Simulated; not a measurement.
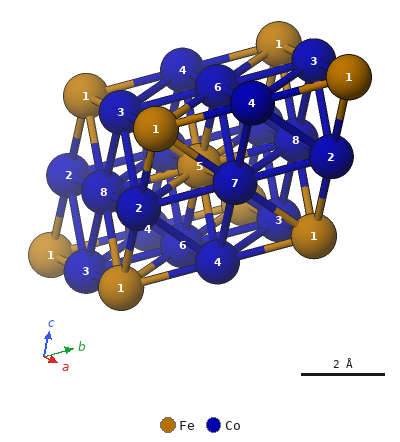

Fig. 1: The structure as given in the input (ball-and-stick view of the reduced cell, seen slightly off an axis; atoms are numbered from 1 in the order of the input). Near neighbours in the crystal (not all of them lie inside the picture): Fe has 12 Co at 2.50 Å; Co has 8 Co at 2.50 Å and 4 Fe at 2.50 Å.

Run report: FeCo3, single-point calculation (part 1 of 2)

The run: single-point calculation of FeCo3 (Pm-3m, 8 atoms in the cell). Method and program: DFT PBE, scalar-relativistic, plane waves, PAW, spin-polarised.

The structure derives from a Materials Project entry. It belongs to a series of runs on one base structure; here: antiferromagnetic, doubled cell, propagation vector (1/2, 1/2, 1/2). Figures and captions count atoms from 1; the log counts them from 0 in places.

### Input file
```yaml
crystal:
  lattice:
    - [3.53570262, 0.0, 3.53570262]
    - [0.0, 3.53570262, 3.53570262]
    - [0.0, 0.0, 7.07140524]
  atoms:
    - { symbol: Fe, position: [0.0, 0.0, 0.0], spin: 4.0 }
    - { symbol: Co, position: [0.5, 0.5, 0.5], spin: 3.0 }
    - { symbol: Co, position: [0.5, 0.0, 0.0], spin: 3.0 }
    - { symbol: Co, position: [0.0, 0.5, 0.0], spin: 3.0 }
    - { symbol: Fe, position: [0.0, 0.0, 0.5], spin: -4.0 }
    - { symbol: Co, position: [0.5, 0.5, 0.0], spin: -3.0 }
    - { symbol: Co, position: [0.5, 0.0, 0.5], spin: -3.0 }
    - { symbol: Co, position: [0.0, 0.5, 0.5], spin: -3.0 }
basis:
  ecutwfc: 420
kpoints:
  mp_grid: { grid: [12, 12, 6] }
hamiltonian:
  xc: pbe
scf:
  occupations: { method: gaussian, width: 0.1 }
  lower_state_search: "off"
output:
  forces: true
  stress: true
  eigenvalues: true
  populations: true
magnetization:
  spin_polarized: true
```

Launched with:
```bash
dft run input.yaml --threads 1 --pin off --max-ram 2560MiB --backend cpu --events-out ev --progress --plain --runs-dir out
```

### What the program printed
```
Engine: dft, x86_64-unknown-linux-gnu
Pseudopotentials: kind: paw
Pseudopotential: Fe, paw, valence charge 16, recommended cutoff 420 eV (normal), Fe.paw
Pseudopotential: Co, paw, valence charge 17, recommended cutoff 420 eV (normal), Co.paw
Functional definition: PBE
  parameter kappa = 0.804
  parameter beta = 0.06672455060314922
  exchange = pbe_x(kappa = kappa, mu = beta*pi^2/3)
  correlation = pbe_c(beta = beta)
Crystal: 8 atoms, lattice volume = 88.401 Å³
Basis set: ecut = 420 eV, 1759 PW (Γ), exchange–correlation on 72×72×96 points (8 copies of the dense FFT grid, shifted against one another)
Bands: 96, of which v1, the nominal top of the filled ones, is band 67 counted from 1 (66 counted from 0)
Symmetry: 12 space group operations
Space group: R-3m (ITA 166), of the structure as read, at distance tolerance 4.5e-5 Å
Magnetic group: BNS 166.102 (UNI 1332), of the structure as read, at distance tolerance 4.5e-5 Å
k-points: 98 of 864
Non-local potential: Fe, projectors of the file, l = 0: 3, l = 1: 2, l = 2: 3, l = 3: 1
Non-local potential: Co, projectors of the file, l = 0: 3, l = 1: 2, l = 2: 3, l = 3: 1
PAW form: soft (Blöchl's): semilocal exchange-correlation on the pseudo side does not see the compensation charge
PAW one-centre angular grid: Fe, 590 points (default); XC on 64 Gauss nodes
PAW one-centre angular grid: Co, 590 points (default); XC on 64 Gauss nodes
Initial density: superposition of atomic densities (chi_scale 0.1, normalization cell)
Starting moments: Σ|m| = 26 μB on 8 of 8 sites
Starting magnetic order: antiferromagnet; a translation exchanges its spin sublattices: spin-degenerate at every k-point
Initial wavefunctions: pseudopotential atomic-orbital guess
Functional: x = pbe(κ = 0.804, μ = 0.2195149727645171), c = pbe(β = 0.06672455060314922)
SCF iter   1: F=—  HF=-39714.136129 eV  |F-HF|=—  |Δ(HF+E_count)|=         —  Δρ=1.28e-1 (↑1.28e-1 ↓1.28e-1)  dr2=4.59e0  dr2_m=1.20e1  M=0.000 μB ∫|m|=17.145 μB  β_m=0.30  ethr=3.10e-3  ⟨swp⟩=4.5  Hψ=29883  notcnv=0  defer=698
Mixer restart at iter 1: flushing history
preconditioner: auto → Kerker (q_TF=auto, 2.924 Å⁻¹)  [metal: Δε(μ)=0.003 eV  Ē_g=10.573 eV  σ=0.100 eV  W_gap=0.02  n_scr=26 (ndim 8)  ℏωp=33.0 eV  f_vac=0.000  D(μ)=9.75/eV (n_scr^D=136)]
spin=Collinear: Kerker preconditioning applied to the charge; magnetization (m = ρ↑ − ρ↓) channel mixes plain (no charge-response kernel on spin).
spin-set hold released at iteration 1 (the charge has settled, or the pull on large starting moments outlasts its swing): the magnetisation degrees of freedom join the quasi-Newton model from the next iteration; the mixer history was flushed
SCF iter   2: F=—  HF=-39714.785057 eV  |F-HF|=—  |Δ(HF+E_count)|=   6.49e-1  Δρ=9.60e-2 (↑9.60e-2 ↓9.60e-2)  dr2=3.24e0  dr2_m=6.48e0  M=0.000 μB ∫|m|=16.517 μB  β_m=0.51  ethr=3.10e-3  ⟨swp⟩=2.0  Hψ=11747  notcnv=0  defer=1877
SCF iter   3: F=—  HF=-39716.760282 eV  |F-HF|=—  |Δ(HF+E_count)|=    1.98e0  Δρ=1.36e-1 (↑1.36e-1 ↓1.36e-1)  dr2=2.97e1  dr2_m=7.86e0  M=0.000 μB ∫|m|=14.622 μB  β_m=0.30  ethr=2.42e-3  ⟨swp⟩=3.1  Hψ=13153  notcnv=0  defer=1882  recentre
SCF iter   4: F=—  HF=-39716.059059 eV  |F-HF|=—  |Δ(HF+E_count)|=   7.01e-1  Δρ=6.61e-2 (↑6.61e-2 ↓6.61e-2)  dr2=3.39e0  dr2_m=2.37e0  M=0.000 μB ∫|m|=14.816 μB  β_m=0.46  ethr=2.42e-3  ⟨swp⟩=2.2  Hψ=14981  notcnv=0  defer=1844
SCF iter   5: F=—  HF=-39716.443517 eV  |F-HF|=—  |Δ(HF+E_count)|=   3.84e-1  Δρ=1.63e-2 (↑1.63e-2 ↓1.63e-2)  dr2=4.68e-1  dr2_m=1.09e-1  M=0.000 μB ∫|m|=11.471 μB  β_m=0.60  ethr=2.42e-3  ⟨swp⟩=2.2  Hψ=11769  notcnv=0  defer=1848
SCF iter   6: F=—  HF=-39716.464985 eV  |F-HF|=—  |Δ(HF+E_count)|=   2.15e-2  Δρ=1.89e-2 (↑1.89e-2 ↓1.89e-2)  dr2=4.60e-1  dr2_m=1.65e-1  M=0.000 μB ∫|m|=10.627 μB  β_m=0.80  ethr=3.49e-4  ⟨swp⟩=2.0  Hψ=11728  notcnv=0  defer=1786
SCF iter   7: F=—  HF=-39716.475338 eV  |F-HF|=—  |Δ(HF+E_count)|=   1.04e-2  Δρ=1.27e-2 (↑1.27e-2 ↓1.27e-2)  dr2=1.22e-1  dr2_m=9.23e-2  M=0.000 μB ∫|m|=10.568 μB  β_m=0.79  ethr=3.43e-4  ⟨swp⟩=2.0  Hψ=8418  notcnv=0  defer=1786
SCF iter   8: F=—  HF=-39716.484699 eV  |F-HF|=—  |Δ(HF+E_count)|=   9.36e-3  Δρ=8.71e-3 (↑8.71e-3 ↓8.71e-3)  dr2=1.87e-1  dr2_m=1.86e-2  M=0.000 μB ∫|m|=10.415 μB  β_m=0.90  ethr=9.14e-5  ⟨swp⟩=2.0  Hψ=11379  notcnv=0  defer=1786
SCF iter   9: F=—  HF=-39716.491658 eV  |F-HF|=—  |Δ(HF+E_count)|=   6.96e-3  Δρ=5.90e-3 (↑5.90e-3 ↓5.90e-3)  dr2=4.07e-2  dr2_m=1.76e-2  M=0.000 μB ∫|m|=10.092 μB  β_m=0.50  ethr=9.14e-5  ⟨swp⟩=1.1  Hψ=7675  notcnv=0  defer=1786
SCF iter  10: F=—  HF=-39716.508121 eV  |F-HF|=—  |Δ(HF+E_count)|=   1.65e-2  Δρ=1.06e-2 (↑1.06e-2 ↓1.06e-2)  dr2=2.04e-1  dr2_m=4.17e-2  M=0.000 μB ∫|m|=9.637 μB  β_m=0.44  ethr=3.04e-5  ⟨swp⟩=2.0  Hψ=11189  notcnv=0  defer=1786  recentre
SCF iter  11: F=—  HF=-39716.501914 eV  |F-HF|=—  |Δ(HF+E_count)|=   6.21e-3  Δρ=3.82e-3 (↑3.82e-3 ↓3.82e-3)  dr2=5.58e-3  dr2_m=1.05e-2  M=0.000 μB ∫|m|=9.658 μB  β_m=0.69  ethr=3.04e-5  ⟨swp⟩=1.4  Hψ=9018  notcnv=0  defer=1775
SCF iter  12: F=—  HF=-39716.513964 eV  |F-HF|=—  |Δ(HF+E_count)|=   1.21e-2  Δρ=2.39e-3 (↑2.39e-3 ↓2.39e-3)  dr2=2.38e-3  dr2_m=3.53e-3  M=0.000 μB ∫|m|=8.843 μB  β_m=0.73  ethr=4.16e-6  ⟨swp⟩=2.1  Hψ=14485  notcnv=0  defer=1770
SCF iter  13: F=—  HF=-39716.518887 eV  |F-HF|=—  |Δ(HF+E_count)|=   4.92e-3  Δρ=2.24e-3 (↑2.24e-3 ↓2.24e-3)  dr2=4.35e-3  dr2_m=2.80e-3  M=0.000 μB ∫|m|=8.251 μB  β_m=0.58  ethr=1.78e-6  ⟨swp⟩=2.1  Hψ=13959  notcnv=0  defer=1753
SCF iter  14: F=—  HF=-39716.524376 eV  |F-HF|=—  |Δ(HF+E_count)|=   5.49e-3  Δρ=2.21e-3 (↑2.21e-3 ↓2.21e-3)  dr2=2.18e-3  dr2_m=2.99e-3  M=0.000 μB ∫|m|=7.486 μB  β_m=0.33  ethr=1.78e-6  ⟨swp⟩=2.3  Hψ=14302  notcnv=0  defer=1753
SCF iter  15: F=—  HF=-39716.529194 eV  |F-HF|=—  |Δ(HF+E_count)|=   4.82e-3  Δρ=1.97e-3 (↑1.97e-3 ↓1.97e-3)  dr2=8.51e-4  dr2_m=2.49e-3  M=0.000 μB ∫|m|=6.702 μB  β_m=0.96  ethr=1.63e-6  ⟨swp⟩=2.3  Hψ=15018  notcnv=0  defer=1747
SCF iter  16: F=—  HF=-39716.529387 eV  |F-HF|=—  |Δ(HF+E_count)|=   1.93e-4  Δρ=1.63e-3 (↑1.63e-3 ↓1.63e-3)  dr2=2.96e-4  dr2_m=1.84e-3  M=0.000 μB ∫|m|=6.750 μB  β_m=0.20  ethr=6.35e-7  ⟨swp⟩=1.9  Hψ=10806  notcnv=0  defer=1747
SCF iter  17: F=—  HF=-39716.533541 eV  |F-HF|=—  |Δ(HF+E_count)|=   4.15e-3  Δρ=1.31e-3 (↑1.31e-3 ↓1.31e-3)  dr2=4.67e-4  dr2_m=1.12e-3  M=0.000 μB ∫|m|=6.076 μB  β_m=0.17  ethr=2.21e-7  ⟨swp⟩=3.0  Hψ=16622  notcnv=0  defer=1747
SCF iter  18: F=—  HF=-39716.536862 eV  |F-HF|=—  |Δ(HF+E_count)|=   3.32e-3  Δρ=2.06e-3 (↑2.06e-3 ↓2.06e-3)  dr2=9.15e-3  dr2_m=1.18e-3  M=0.000 μB ∫|m|=5.468 μB  β_m=0.16  ethr=2.21e-7  ⟨swp⟩=2.9  Hψ=17119  notcnv=0  defer=1741  recentre
SCF iter  19: F=—  HF=-39716.536646 eV  |F-HF|=—  |Δ(HF+E_count)|=   2.16e-4  Δρ=8.72e-4 (↑8.72e-4 ↓8.72e-4)  dr2=9.66e-4  dr2_m=2.51e-4  M=0.000 μB ∫|m|=5.446 μB  β_m=0.60  ethr=2.21e-7  ⟨swp⟩=2.2  Hψ=15294  notcnv=0  defer=1742
SCF iter  20: F=—  HF=-39716.537889 eV  |F-HF|=—  |Δ(HF+E_count)|=   1.24e-3  Δρ=4.22e-3 (↑4.22e-3 ↓4.22e-3)  dr2=5.24e-2  dr2_m=1.04e-3  M=0.000 μB ∫|m|=5.716 μB  β_m=0.72  ethr=2.21e-7  ⟨swp⟩=3.2  Hψ=18874  notcnv=0  defer=1742  recentre
SCF iter  21: F=—  HF=-39716.537798 eV  |F-HF|=—  |Δ(HF+E_count)|=   9.10e-5  Δρ=4.48e-3 (↑4.48e-3 ↓4.48e-3)  dr2=5.99e-2  dr2_m=1.08e-3  M=0.000 μB ∫|m|=5.776 μB  β_m=0.86  ethr=2.21e-7  ⟨swp⟩=2.1  Hψ=11857  notcnv=0  defer=1727
SCF iter  22: F=—  HF=-39716.537131 eV  |F-HF|=—  |Δ(HF+E_count)|=   6.67e-4  Δρ=1.17e-3 (↑1.17e-3 ↓1.17e-3)  dr2=2.53e-3  dr2_m=1.14e-4  M=0.000 μB ∫|m|=5.399 μB  β_m=0.87  ethr=2.21e-7  ⟨swp⟩=2.9  Hψ=16121  notcnv=0  defer=1727
SCF iter  23: F=—  HF=-39716.537299 eV  |F-HF|=—  |Δ(HF+E_count)|=   1.68e-4  Δρ=1.25e-3 (↑1.25e-3 ↓1.25e-3)  dr2=4.96e-3  dr2_m=5.77e-5  M=0.000 μB ∫|m|=5.291 μB  β_m=0.91  ethr=2.21e-7  ⟨swp⟩=2.3  Hψ=15186  notcnv=0  defer=1723
SCF iter  24: F=—  HF=-39716.537143 eV  |F-HF|=—  |Δ(HF+E_count)|=   1.56e-4  Δρ=3.69e-4 (↑3.69e-4 ↓3.69e-4)  dr2=3.61e-4  dr2_m=2.47e-5  M=0.000 μB ∫|m|=5.311 μB  β_m=0.96  ethr=2.21e-7  ⟨swp⟩=2.4  Hψ=14663  notcnv=0  defer=1723
SCF iter  25: F=—  HF=-39716.537158 eV  |F-HF|=—  |Δ(HF+E_count)|=   1.49e-5  Δρ=2.29e-4 (↑2.29e-4 ↓2.29e-4)  dr2=1.91e-5  dr2_m=2.10e-5  M=0.000 μB ∫|m|=5.294 μB  β_m=0.98  ethr=2.21e-7  ⟨swp⟩=2.2  Hψ=13570  notcnv=0  defer=1723
SCF iter  26: F=—  HF=-39716.537184 eV  |F-HF|=—  |Δ(HF+E_count)|=   2.66e-5  Δρ=1.63e-4 (↑1.63e-4 ↓1.63e-4)  dr2=4.36e-5  dr2_m=4.56e-6  M=0.000 μB ∫|m|=5.283 μB  β_m=0.99  ethr=1.43e-8  ⟨swp⟩=2.2  Hψ=14661  notcnv=0  defer=1723
SCF iter  27: F=—  HF=-39716.537185 eV  |F-HF|=—  |Δ(HF+E_count)|=   3.67e-7  Δρ=1.79e-4 (↑1.79e-4 ↓1.79e-4)  dr2=9.18e-5  dr2_m=3.76e-6  M=0.000 μB ∫|m|=5.286 μB  β_m=0.86  ethr=1.43e-8  ⟨swp⟩=2.0  Hψ=11369  notcnv=0  defer=1723
SCF iter  28: F=—  HF=-39716.537182 eV  |F-HF|=—  |Δ(HF+E_count)|=   3.25e-6  Δρ=2.50e-5 (↑2.50e-5 ↓2.50e-5)  dr2=8.33e-7  dr2_m=2.37e-7  M=0.000 μB ∫|m|=5.283 μB  β_m=0.82  ethr=1.43e-8  ⟨swp⟩=2.0  Hψ=11097  notcnv=0  defer=1723
SCF iter  29: F=—  HF=-39716.537182 eV  |F-HF|=—  |Δ(HF+E_count)|=   2.07e-7  Δρ=1.02e-5 (↑1.02e-5 ↓1.02e-5)  dr2=1.78e-7  dr2_m=9.49e-9  M=0.000 μB ∫|m|=5.282 μB  β_m=0.90  ethr=6.21e-10  ⟨swp⟩=2.2  Hψ=13741  notcnv=0  defer=1723
SCF iter  30: F=-39716.537182 eV  HF=-39716.537182 eV  |F-HF|=3.29e-8  |Δ(HF+E_count)|=   1.08e-9  Δρ=4.59e-6 (↑4.59e-6 ↓4.59e-6)  dr2=3.54e-8  dr2_m=3.30e-9  M=0.000 μB ∫|m|=5.281 μB  ethr=7.46e-11  ⟨swp⟩=10.1  Hψ=44868  notcnv=0
SCF 1 converged in 30 iterations: F = -39716.537182 eV  dr2 = 3.54e-8
  greatest PAW one-centre occupation: 1.001 electrons in one spin orbital (limit 2), on the Fe atom at site 4 (counted from 0), in its partial waves of l = 1
```

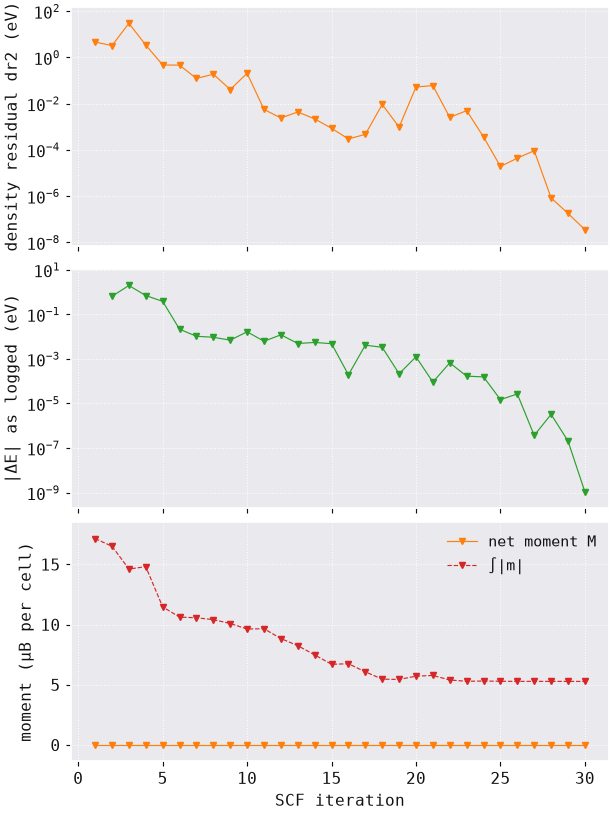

Fig. 2: Convergence of the self-consistent field: density residual dr2, size of the energy change and magnetic moment against the SCF iteration. The residual falls unevenly and jumps up by a factor of two or more 6 times on the way down. The net moment stays at 0.0 μB per cell.

A run of the PBE single point behind this (8 atoms in its input) took 79 s of wall time on one thread of Intel Xeon 6975P-C (Granite Rapids), with a peak memory of 1.1 GiB. The host was shared with other jobs. The program was a development build.
